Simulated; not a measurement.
## Geometry relaxation of Si18SO35 (part 1 of 5)

The run: geometry relaxation of Si18SO35 (defect cell, 54 atoms in the cell). Method and program: DFT, PBE, plane-wave PAW, default files, scalar-relativistic, frozen cores, no spin polarisation.

The structure derives from an entry of the Crystallography Open Database. It belongs to a series of runs on one base structure; here: S on a O site, charge +0, ions relaxed.

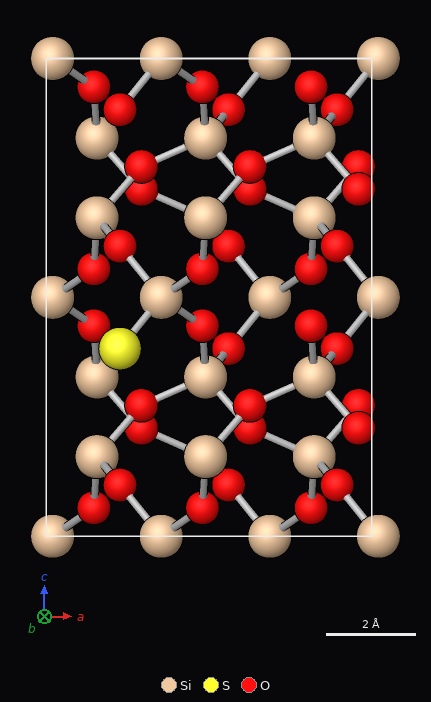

*The structure as given in the input (ball-and-stick view of the cell of the calculation, along the b axis).*

### The input
```yaml
crystal:
  lattice:
    - [7.37454, 4.2576926541, 0.0]
    - [-7.37454, 4.2576926541, 0.0]
    - [0.0, 0.0, 10.8168]
  atoms:
    - { symbol: Si, position: [0.1565766667, 0.8434233333, 0.3333333334] }
    - { symbol: Si, position: [0.1565766667, 0.8434233333, 0.8333333334] }
    - { symbol: Si, position: [0.48991, 0.51009, 0.3333333334] }
    - { symbol: Si, position: [0.48991, 0.51009, 0.8333333334] }
    - { symbol: Si, position: [0.8232433333, 0.1767566667, 0.3333333334] }
    - { symbol: Si, position: [0.8232433333, 0.1767566667, 0.8333333334] }
    - { symbol: Si, position: [0.1565766667, 0.3131533333, 0.1666666666] }
    - { symbol: Si, position: [0.1565766667, 0.3131533333, 0.6666666666] }
    - { symbol: Si, position: [0.48991, 0.97982, 0.1666666666] }
    - { symbol: Si, position: [0.48991, 0.97982, 0.6666666666] }
    - { symbol: Si, position: [0.8232433333, 0.6464866667, 0.1666666666] }
    - { symbol: Si, position: [0.8232433333, 0.6464866667, 0.6666666666] }
    - { symbol: Si, position: [0.3535133333, 0.1767566667, 0.0] }
    - { symbol: Si, position: [0.3535133333, 0.1767566667, 0.5] }
    - { symbol: Si, position: [0.6868466667, 0.8434233333, 0.0] }
    - { symbol: Si, position: [0.6868466667, 0.8434233333, 0.5] }
    - { symbol: Si, position: [0.02018, 0.51009, 0.0] }
    - { symbol: Si, position: [0.02018, 0.51009, 0.5] }
    - { symbol: S, position: [0.22704, 0.04054, 0.39279] }
    - { symbol: O, position: [0.22704, 0.04054, 0.89279] }
    - { symbol: O, position: [0.5603733333, 0.7072066667, 0.39279] }
    - { symbol: O, position: [0.5603733333, 0.7072066667, 0.89279] }
    - { symbol: O, position: [0.8937066667, 0.3738733333, 0.39279] }
    - { symbol: O, position: [0.8937066667, 0.3738733333, 0.89279] }
    - { symbol: O, position: [0.2927933333, 0.8531666667, 0.2261233334] }
    - { symbol: O, position: [0.2927933333, 0.8531666667, 0.7261233334] }
    - { symbol: O, position: [0.6261266667, 0.5198333333, 0.2261233334] }
    - { symbol: O, position: [0.6261266667, 0.5198333333, 0.7261233334] }
    - { symbol: O, position: [0.95946, 0.1865, 0.2261233334] }
    - { symbol: O, position: [0.95946, 0.1865, 0.7261233334] }
    - { symbol: O, position: [0.4801666667, 0.1062933333, 0.0594566666] }
    - { symbol: O, position: [0.4801666667, 0.1062933333, 0.5594566666] }
    - { symbol: O, position: [0.8135, 0.77296, 0.0594566666] }
    - { symbol: O, position: [0.8135, 0.77296, 0.5594566666] }
    - { symbol: O, position: [0.1468333333, 0.4396266667, 0.0594566666] }
    - { symbol: O, position: [0.1468333333, 0.4396266667, 0.5594566666] }
    - { symbol: O, position: [0.22704, 0.1865, 0.10721] }
    - { symbol: O, position: [0.22704, 0.1865, 0.60721] }
    - { symbol: O, position: [0.5603733333, 0.8531666667, 0.10721] }
    - { symbol: O, position: [0.5603733333, 0.8531666667, 0.60721] }
    - { symbol: O, position: [0.8937066667, 0.5198333333, 0.10721] }
    - { symbol: O, position: [0.8937066667, 0.5198333333, 0.60721] }
    - { symbol: O, position: [0.2927933333, 0.4396266667, 0.2738766666] }
    - { symbol: O, position: [0.2927933333, 0.4396266667, 0.7738766666] }
    - { symbol: O, position: [0.6261266667, 0.1062933333, 0.2738766666] }
    - { symbol: O, position: [0.6261266667, 0.1062933333, 0.7738766666] }
    - { symbol: O, position: [0.95946, 0.77296, 0.2738766666] }
    - { symbol: O, position: [0.95946, 0.77296, 0.7738766666] }
    - { symbol: O, position: [0.4801666667, 0.3738733333, 0.4405433334] }
    - { symbol: O, position: [0.4801666667, 0.3738733333, 0.9405433334] }
    - { symbol: O, position: [0.8135, 0.04054, 0.4405433334] }
    - { symbol: O, position: [0.8135, 0.04054, 0.9405433334] }
    - { symbol: O, position: [0.1468333333, 0.7072066667, 0.4405433334] }
    - { symbol: O, position: [0.1468333333, 0.7072066667, 0.9405433334] }
kpoints:
  mp_grid: { grid: [3, 3, 2] }
scf:
  occupations: { method: fermi_dirac, width: 0.01 }
hamiltonian:
  xc: pbe
  pseudopotentials: { kind: paw, frozen_core: stored }
output:
  forces: true
  stress: true
  populations: true
  efg: { quadrupole_moments_barn: { S: -0.0694, O: -0.02558 } }
relax:
  f_tol: 0.02
  max_steps: 50
```

Machine: 4 threads of Intel Xeon (Granite Rapids), 64 GiB of memory available, shared host.

Command:
```bash
dft run input.yaml --threads 4 --pin off --max-ram 8192MiB --backend cpu --events-out ev --progress --plain --runs-dir out
```

### Log
```
Warning: output.stress: scf.convergence.dr2_threshold = 1e-7 eV (the SCF's general default) is looser than the 5.4e-9 eV advised for a printed stress (1e-10 eV for each atom of the cell: 54). What an SCF threshold leaves in a stress goes as its square root, and in the free energy as the threshold itself, and one threshold admits the most on a small cell: of the crystals measured, under no hybrid functional and no lock of the moments, on runs that ended without the residual-converged pass, on stresses that held no estimate of that error, the worst erred by over 100 MPa in a component at 1e-7 eV an atom and by under 5 at 1e-10. Every solve of this run answers to scf.convergence.dr2_threshold, and the tensor of one is reported: a single SCF on the reported geometry and on this run's grids (its basis.xc_grid and basis.ecutrho_ratio typed), with scf.convergence.dr2_threshold at 5.4e-9 eV or tighter, prints it and tightens no other solve. Else set scf.convergence.dr2_threshold to 5.4e-9 eV or tighter. The threshold is an SCF's pass mark: one that does not reach it within its budget of iterations ends unconverged, or closes short of it on a stop that the run arms, and scf.convergence.dr2_threshold's page says what that costs each kind of run
Engine: dft, x86_64-unknown-linux-gnu
Pseudopotentials: kind: paw
Pseudopotential: Si, paw, valence charge 4, recommended cutoff 420 eV (normal), Si.paw
Pseudopotential: S, paw, valence charge 6, recommended cutoff 420 eV (normal), S.paw
Pseudopotential: O, paw, valence charge 6, recommended cutoff 420 eV (normal), O.paw
Functional definition: PBE
  parameter kappa = 0.804
  parameter beta = 0.06672455060314922
  exchange = pbe_x(kappa = kappa, mu = beta*pi^2/3)
  correlation = pbe_c(beta = beta)
Crystal: 54 atoms, lattice volume = 679.263 Å³
Basis set: ecut = 420 eV, 13303 PW (Γ), exchange–correlation on 120×120×150 points (8 copies of the dense FFT grid, shifted against one another)
Bands: 198, of which v1, the nominal top of the filled ones, is band 144 counted from 1 (143 counted from 0)
Symmetry: 1 space group operations
Space group: P1 (ITA 1), of the structure as read, at distance tolerance 8.8e-5 Å
k-points: 10 of 18 (time reversal used)
Non-local potential: Si, projectors of the file, l = 0: 2, l = 1: 2, l = 2: 2
Non-local potential: S, projectors of the file, l = 0: 2, l = 1: 2, l = 2: 2
Non-local potential: O, projectors of the file, l = 0: 2, l = 1: 2, l = 2: 1
PAW form: soft (Blöchl's): semilocal exchange-correlation on the pseudo side does not see the compensation charge
PAW one-centre angular grid: Si, 110 points (default); XC on 64 Gauss nodes
PAW one-centre angular grid: S, 110 points (default); XC on 64 Gauss nodes
PAW one-centre angular grid: O, 110 points (default); XC on 64 Gauss nodes
Initial density: superposition of atomic densities (neutral atoms: chi_scale 0, normalization atom), corrected by the library's trained network
Initial wavefunctions: pseudopotential atomic-orbital guess
Functional: x = pbe(κ = 0.804, μ = 0.2195149727645171), c = pbe(β = 0.06672455060314922)
SCF iter   1: F=—  HF=-32256.872082 eV  |F-HF|=—  |Δ(HF+E_count)|=         —  Δρ=5.02e-3  dr2=6.42e-1  ethr=1.77e-3  ⟨swp⟩=8.1  Hψ=9945  notcnv=0  defer=155
preconditioner: auto → Resta (q_TF=auto, 2.365 Å⁻¹)  ε∞=3.1  [insulator: Δε(μ)=5.029 eV  Ē_g=16.870 eV  σ=0.010 eV  W_gap=1.00  n_scr=158 (ndim 8)  ℏωp=24.2 eV  f_vac=0.108  D(μ)=0.00/eV (n_scr^D=0)  ε∞_Penn≈3.1]
SCF iter   2: F=—  HF=-32256.668148 eV  |F-HF|=—  |Δ(HF+E_count)|=   2.04e-1  Δρ=2.42e-3  dr2=1.55e-1  ethr=2.23e-4  ⟨swp⟩=3.4  Hψ=3487  notcnv=0  defer=479
SCF iter   3: F=—  HF=-32256.604045 eV  |F-HF|=—  |Δ(HF+E_count)|=   6.41e-2  Δρ=1.09e-3  dr2=1.02e-2  ethr=5.39e-5  ⟨swp⟩=4.5  Hψ=2783  notcnv=0  defer=481
SCF iter   4: F=—  HF=-32256.602242 eV  |F-HF|=—  |Δ(HF+E_count)|=   1.80e-3  Δρ=6.62e-4  dr2=2.39e-3  ethr=3.55e-6  ⟨swp⟩=3.7  Hψ=3555  notcnv=0  defer=486
SCF iter   5: F=—  HF=-32256.600281 eV  |F-HF|=—  |Δ(HF+E_count)|=   1.96e-3  Δρ=1.31e-4  dr2=1.13e-4  ethr=8.29e-7  ⟨swp⟩=2.0  Hψ=2970  notcnv=0  defer=486
SCF iter   6: F=—  HF=-32256.600330 eV  |F-HF|=—  |Δ(HF+E_count)|=   4.91e-5  Δρ=7.14e-5  dr2=2.44e-5  ethr=3.94e-8  ⟨swp⟩=2.0  Hψ=2882  notcnv=0  defer=486
SCF iter   7: F=-32256.600329 eV  HF=-32256.600329 eV  |F-HF|=5.38e-7  |Δ(HF+E_count)|=   1.36e-6  Δρ=1.74e-5  dr2=1.96e-6  ethr=3.47e-9  ⟨swp⟩=4.1  Hψ=5981  notcnv=0
SCF 1 converged in 7 iterations: F = -32256.600329 eV  dr2 = 1.96e-6
  greatest PAW one-centre occupation: 0.934 electrons in one spin orbital (limit 2), on the S atom at site 18 (counted from 0), in its partial waves of l = 0
relax step   1: F+E_penalty+E_count = -32256.60032906 eV  Δ(F+E_penalty+E_count) = +0.000e0 eV  max|allowed force component| = 1.701e1 eV/Å  Δτ_max = 0.0000 Å  (7 SCF iters, dr2 threshold 1.00e-5 eV, accepted)
Initial density: handed on by an earlier stage of this run
Initial wavefunctions: those handed on with the density
iter 1 solved again at ethr=3.98e-4 eV; its pass at ethr=3.10e-3 eV (dr2=1.15e0 eV) is discarded
SCF iter   1: F=—  HF=-32263.904453 eV  |F-HF|=—  |Δ(HF+E_count)|=         —  Δρ=1.34e-2  dr2=1.15e0  ethr=3.98e-4  ⟨swp⟩=1.1  Hψ=9122  notcnv=0  defer=462
preconditioner: auto → Resta (q_TF=auto, 2.365 Å⁻¹)  ε∞=3.1  [insulator: Δε(μ)=4.968 eV  Ē_g=16.840 eV  σ=0.010 eV  W_gap=1.00  n_scr=158 (ndim 8)  ℏωp=24.2 eV  f_vac=0.102  D(μ)=0.00/eV (n_scr^D=0)  ε∞_Penn≈3.1]
SCF iter   2: F=—  HF=-32263.613535 eV  |F-HF|=—  |Δ(HF+E_count)|=   2.91e-1  Δρ=6.25e-3  dr2=1.90e-1  ethr=3.98e-4  ⟨swp⟩=3.2  Hψ=2728  notcnv=0  defer=462
SCF iter   3: F=—  HF=-32263.578590 eV  |F-HF|=—  |Δ(HF+E_count)|=   3.49e-2  Δρ=1.60e-3  dr2=1.19e-2  ethr=6.59e-5  ⟨swp⟩=3.9  Hψ=2975  notcnv=0  defer=469
SCF iter   4: F=—  HF=-32263.577559 eV  |F-HF|=—  |Δ(HF+E_count)|=   1.03e-3  Δρ=6.16e-4  dr2=2.23e-3  ethr=4.11e-6  ⟨swp⟩=3.5  Hψ=3497  notcnv=0  defer=468
SCF iter   5: F=—  HF=-32263.577737 eV  |F-HF|=—  |Δ(HF+E_count)|=   1.78e-4  Δρ=1.27e-4  dr2=1.43e-4  ethr=7.75e-7  ⟨swp⟩=2.0  Hψ=2853  notcnv=0  defer=468
SCF iter   6: F=—  HF=-32263.577844 eV  |F-HF|=—  |Δ(HF+E_count)|=   1.07e-4  Δρ=8.98e-5  dr2=3.90e-5  ethr=4.98e-8  ⟨swp⟩=2.0  Hψ=2861  notcnv=0  defer=468
SCF iter   7: F=-32263.577842 eV  HF=-32263.577840 eV  |F-HF|=1.49e-6  |Δ(HF+E_count)|=   3.53e-6  Δρ=1.70e-5  dr2=1.67e-6  ethr=1.35e-8  ⟨swp⟩=3.9  Hψ=5413  notcnv=0
SCF 2 converged in 7 iterations: F = -32263.577842 eV  dr2 = 1.67e-6
[... from here on the iterations of each SCF are left out, up to the last one ...]
relax step   2: F+E_penalty+E_count = -32263.57784168 eV  Δ(F+E_penalty+E_count) = -6.978e0 eV  max|allowed force component| = 5.783e0 eV/Å  Δτ_max = 0.1981 Å  (7 SCF iters, dr2 threshold 1.00e-4 eV, accepted)
preconditioner: auto → Resta (q_TF=auto, 2.365 Å⁻¹)  ε∞=3.1  [insulator: Δε(μ)=4.676 eV  Ē_g=16.789 eV  σ=0.010 eV  W_gap=1.00  n_scr=158 (ndim 8)  ℏωp=24.2 eV  f_vac=0.099  D(μ)=0.00/eV (n_scr^D=0)  ε∞_Penn≈3.1]
SCF 3 converged in 5 iterations: F = -32265.046160 eV  dr2 = 3.41e-5
relax step   3: F+E_penalty+E_count = -32265.04616039 eV  Δ(F+E_penalty+E_count) = -1.468e0 eV  max|allowed force component| = 2.408e0 eV/Å  Δτ_max = 0.1949 Å  (5 SCF iters, dr2 threshold 1.00e-4 eV, accepted)
preconditioner: auto → Resta (q_TF=auto, 2.365 Å⁻¹)  ε∞=3.1  [insulator: Δε(μ)=4.573 eV  Ē_g=16.695 eV  σ=0.010 eV  W_gap=1.00  n_scr=158 (ndim 8)  ℏωp=24.2 eV  f_vac=0.094  D(μ)=0.00/eV (n_scr^D=0)  ε∞_Penn≈3.1]
SCF 4 converged in 6 iterations: F = -32265.641571 eV  dr2 = 7.16e-6
relax step   4: F+E_penalty+E_count = -32265.64157075 eV  Δ(F+E_penalty+E_count) = -5.954e-1 eV  max|allowed force component| = 7.964e-1 eV/Å  Δτ_max = 0.2000 Å  (6 SCF iters, dr2 threshold 1.00e-4 eV, accepted)
preconditioner: auto → Resta (q_TF=auto, 2.365 Å⁻¹)  ε∞=3.1  [insulator: Δε(μ)=4.576 eV  Ē_g=16.569 eV  σ=0.010 eV  W_gap=1.00  n_scr=158 (ndim 8)  ℏωp=24.2 eV  f_vac=0.087  D(μ)=0.00/eV (n_scr^D=0)  ε∞_Penn≈3.1]
SCF 5 converged in 6 iterations: F = -32265.845639 eV  dr2 = 2.01e-5
relax step   5: F+E_penalty+E_count = -32265.84563939 eV  Δ(F+E_penalty+E_count) = -2.041e-1 eV  max|allowed force component| = 3.891e-1 eV/Å  Δτ_max = 0.2000 Å  (6 SCF iters, dr2 threshold 6.94e-5 eV, accepted)
preconditioner: auto → Resta (q_TF=auto, 2.365 Å⁻¹)  ε∞=3.1  [insulator: Δε(μ)=4.642 eV  Ē_g=16.572 eV  σ=0.010 eV  W_gap=1.00  n_scr=158 (ndim 8)  ℏωp=24.2 eV  f_vac=0.088  D(μ)=0.00/eV (n_scr^D=0)  ε∞_Penn≈3.1]
SCF 6 converged in 6 iterations: F = -32265.898642 eV  dr2 = 6.38e-6
relax step   6: F+E_penalty+E_count = -32265.89864189 eV  Δ(F+E_penalty+E_count) = -5.300e-2 eV  max|allowed force component| = 4.320e-1 eV/Å  Δτ_max = 0.2000 Å  (6 SCF iters, dr2 threshold 1.66e-5 eV, accepted)
preconditioner: auto → Resta (q_TF=auto, 2.365 Å⁻¹)  ε∞=3.1  [insulator: Δε(μ)=4.621 eV  Ē_g=16.583 eV  σ=0.010 eV  W_gap=1.00  n_scr=158 (ndim 8)  ℏωp=24.2 eV  f_vac=0.088  D(μ)=0.00/eV (n_scr^D=0)  ε∞_Penn≈3.1]
SCF 7 converged in 5 iterations: F = -32265.913381 eV  dr2 = 7.38e-6
relax step   7: F+E_penalty+E_count = -32265.91338149 eV  Δ(F+E_penalty+E_count) = -1.474e-2 eV  max|allowed force component| = 5.756e-2 eV/Å  Δτ_max = 0.0487 Å  (5 SCF iters, dr2 threshold 4.45e-5 eV, accepted)
SCF iter   1: F=—  HF=-32265.915713 eV  |F-HF|=—  |Δ(HF+E_count)|=         —  Δρ=6.82e-4  dr2=2.00e-3  ethr=6.82e-6  ⟨swp⟩=3.4  Hψ=3929  notcnv=0  defer=487
preconditioner: auto → Resta (q_TF=auto, 2.365 Å⁻¹)  ε∞=3.1  [insulator: Δε(μ)=4.644 eV  Ē_g=16.581 eV  σ=0.010 eV  W_gap=1.00  n_scr=158 (ndim 8)  ℏωp=24.2 eV  f_vac=0.088  D(μ)=0.00/eV (n_scr^D=0)  ε∞_Penn≈3.1]
SCF iter   2: F=—  HF=-32265.915346 eV  |F-HF|=—  |Δ(HF+E_count)|=   3.67e-4  Δρ=3.70e-4  dr2=5.89e-4  ethr=6.95e-7  ⟨swp⟩=1.0  Hψ=2280  notcnv=0  defer=487
SCF iter   3: F=—  HF=-32265.915249 eV  |F-HF|=—  |Δ(HF+E_count)|=   9.71e-5  Δρ=9.75e-5  dr2=4.27e-5  ethr=2.04e-7  ⟨swp⟩=2.0  Hψ=2573  notcnv=0  defer=487
SCF iter   4: F=—  HF=-32265.914067 eV  |F-HF|=—  |Δ(HF+E_count)|=   1.18e-3  Δρ=2.77e-5  dr2=2.97e-6  ethr=1.48e-8  ⟨swp⟩=2.0  Hψ=2916  notcnv=0  defer=487
SCF iter   5: F=—  HF=-32265.914068 eV  |F-HF|=—  |Δ(HF+E_count)|=   1.18e-6  Δρ=6.46e-6  dr2=2.89e-7  ethr=1.03e-9  ⟨swp⟩=2.4  Hψ=2577  notcnv=0  defer=487
SCF iter   6: F=-32265.914068 eV  HF=-32265.914068 eV  |F-HF|=6.98e-9  |Δ(HF+E_count)|=   6.84e-8  Δρ=2.72e-6  dr2=4.53e-8  ethr=3.47e-11  ⟨swp⟩=4.7  Hψ=5997  notcnv=0
SCF 8 converged in 6 iterations: F = -32265.914068 eV  dr2 = 4.53e-8
relax step   8: F+E_penalty+E_count = -32265.91406790 eV  Δ(F+E_penalty+E_count) = -6.864e-4 eV  max|allowed force component| = 7.812e-3 eV/Å  Δτ_max = 0.0074 Å  (6 SCF iters, accepted)
```

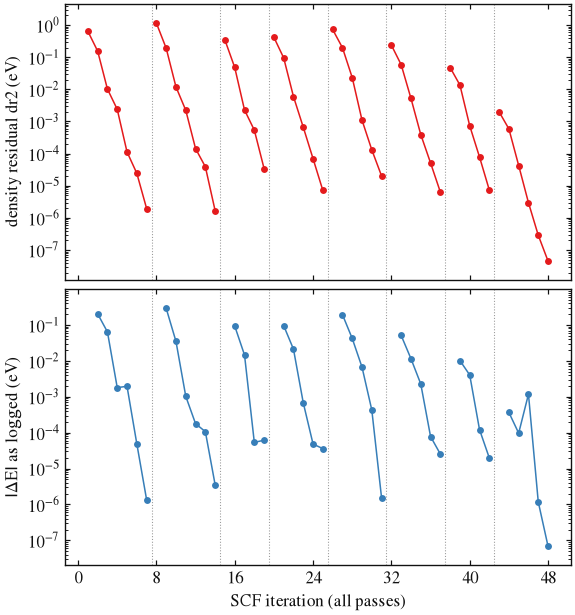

*Convergence of the self-consistent field: density residual dr2 and size of the energy change against the SCF iteration. The dotted lines part the SCF passes of the relaxation: geometry steps, rejected trials and re-solves on a re-selected basis.*

The 8 passes take 5 to 7 iterations each, 48 in all.

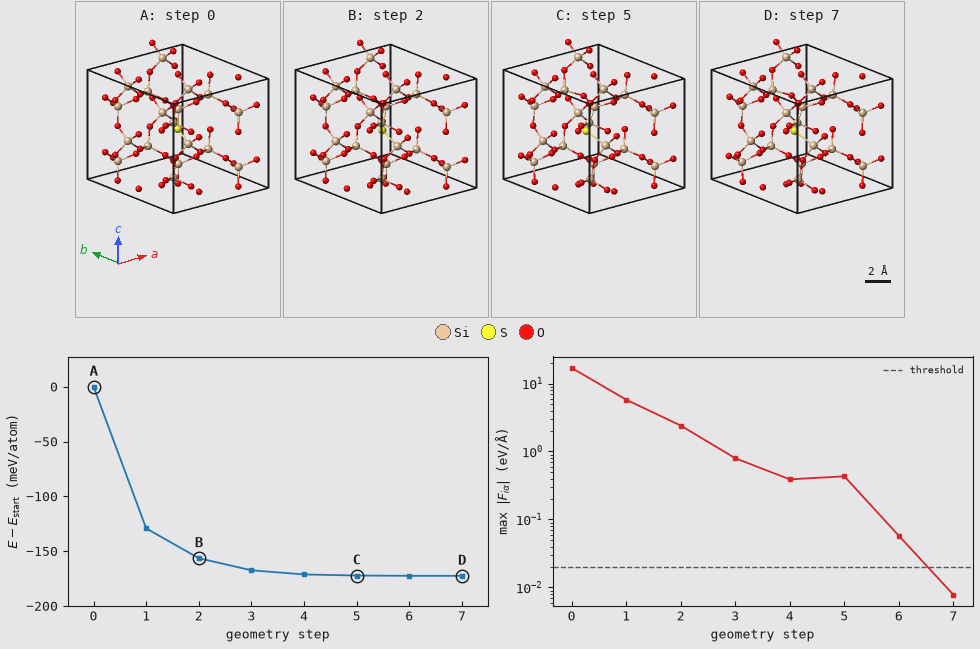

*Frames of the relaxation (ball-and-stick view of the cell of the calculation (origin shifted), with bonded neighbours outside it, seen at an oblique angle) above the curves, on which the letters mark them (the first geometry is step 0 here and step 1 in the log).*

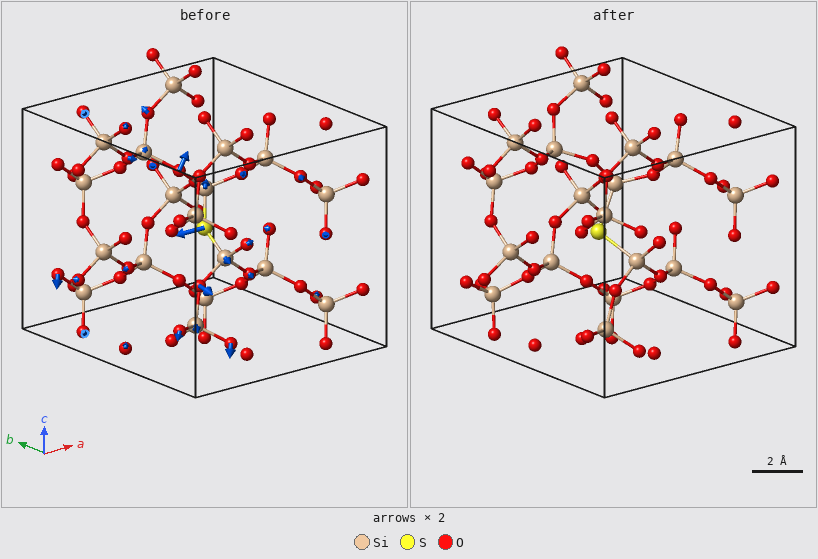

*Before (left) and after (right) the relaxation, at one scale (ball-and-stick view of the cell of the calculation (origin shifted), with bonded neighbours outside it, seen at an oblique angle). The blue arrows give the displacements, magnified 2 times.*

The energy falls by 172 meV per atom in 7 geometry steps. The largest force component goes from 17 to 0.0078 eV/Å. The largest move is that of S19, 0.62 Å. By element the largest moves are S 0.62 Å, O 0.45 Å, Si 0.22 Å. The cell doesn't change. Among the contacts that change: Si14–S19 1.613 → 2.091 Å, Si1–S19 1.607 → 2.076 Å, Si10–O32 1.613 → 1.639 Å, Si10–O46 1.613 → 1.626 Å. Among the angles that change: Si1–S19–Si14 143.6° → 111.3°, Si4–O44–Si8 143.6° → 132.1°, Si1–O53–Si18 143.6° → 132.6°. (Atoms are counted from 1 in the order of the input.)

```
NSCF: frozen V_eff on 10 k-points
the band table was solved once a step of the walk had ended and its energy, with any forces and stress, was formed, with the checks that follow a solve (10882 applications of the Hamiltonian). They found nothing against the state; the energy, forces and stress were not computed again (output.eigenvalues in the input reference)
SCF converged after 6 iterations
Free energy (F): -32265.914068 eV
Harris-Foulkes:  -32265.914068 eV  (|F-HF|=6.98e-9)
Internal energy: -32265.914068 eV  (E = F + TS)
E sigma→0 (E₀):  -32265.914068 eV
Fermi energy:    6.323933 eV
--- Per-component energies (eV) ---
  E_band       = -1130.220107
  E_kinetic    = 7170.393104
  E_local      = -17027.037417  (includes V_loc(G=0)·N_el)
  E_nonlocal   = 2142.124451
  E_hartree    = 6095.526584
  E_xc         = -3701.301232
  E_vxc        = -4262.766746  (∫ρ·V_xc dr)
  E_paw        = -15401.223125  (= ΣΔE_a)
  E_vpaw       = -1344.083887  (= ΣTr[D̂ρ^β])
  E_aug_tail   = 0.090507  (compensation charges beyond the density's cutoff)
  E_ewald      = -11544.486940
  E_smearing   = -0.000000  (= −TS)
  E_closure    = 0.000000  (closes the sum)
  Σ components = -32265.914068   (vs F -32265.914068, Δ=0.00e0)
```

Time and hardware: the run behind this (54 atoms in its input) took 2.5 min (wall time) on 4 threads of Intel Xeon 6975P-C (Granite Rapids). The machine was shared, and the program was a development build.
